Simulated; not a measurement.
# The band structure of SiO₂

SiO₂ in the tetragonal space group P4₂/mnm; a = 4.195 Å and c = 2.678 Å. These bands were calculated with the r²SCAN functional (a plane-wave cutoff of 600 eV and 6 × 6 × 8 k-points). Dots are the computed points. Zero is the top of the valence band.

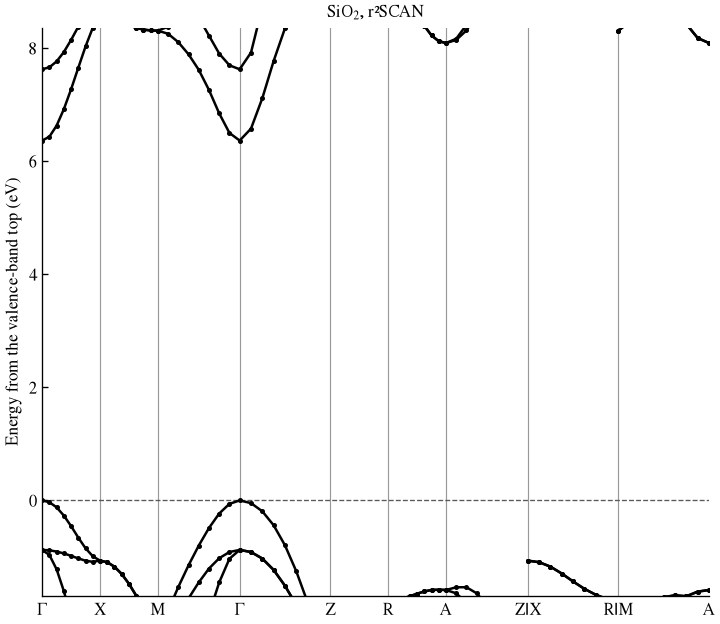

Both band edges lie at Γ on this path. The gap is 6.37 eV and direct on this path, to within 0.01 eV.

Cost of the run (SCF, dense-mesh levels and bands, from a saved state, r2SCAN, SiO2, 6 atoms, k-mesh 6×6×8, cutoff 600 eV, dense mesh 10×10×16): 8.6 s of wall time on 4 threads of Arm Neoverse V1, shared host. The earlier runs whose files it reads are not counted.
